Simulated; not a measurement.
# Bands of PbS along high-symmetry lines

Galena (PbS), cubic, space group Fm3̄m (No. 225); a = 5.931 Å. The plot shows bands computed with PBE (a plane-wave cutoff of 294 eV and 10 × 10 × 10 k-points). Dots are the computed points. Zero is the top of the valence band.

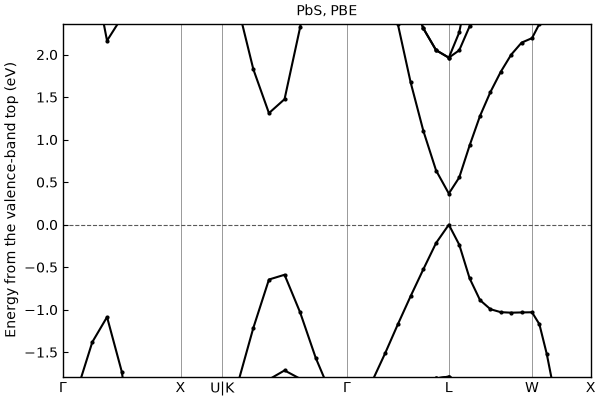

Both band edges lie at L on this path. The smallest gap on the path, 0.37 eV, is a vertical one to within 0.01 eV. Spin–orbit coupling is left out; with Pb in the crystal it would split and shift some of these bands, gaps included.

| point | highest filled (eV) | lowest empty (eV) | difference (eV) |
| --- | --- | --- | --- |
| Γ | −2.18 | 5.22 | 7.39 |
| X | −3.45 | 3.86 | 7.30 |
| U | −2.49 | 3.33 | 5.81 |
| K | −2.49 | 3.33 | 5.81 |
| L | 0.00 | 0.37 | 0.37 |
| W | −1.03 | 2.19 | 3.22 |

Some of these levels lie outside the frame of the plot.

Measured cost of the runs behind these results (PBE, PbS, 2 atoms, k-mesh 10×10×10, cutoff 294 eV), all on 4 threads of Arm Neoverse V1, shared host:

| run | dense mesh | wall time |
| --- | --- | --- |
| SCF | – | 0.58 s |
| SCF, dense-mesh levels and bands, from a saved state | 16×16×16 | 1.4 s |
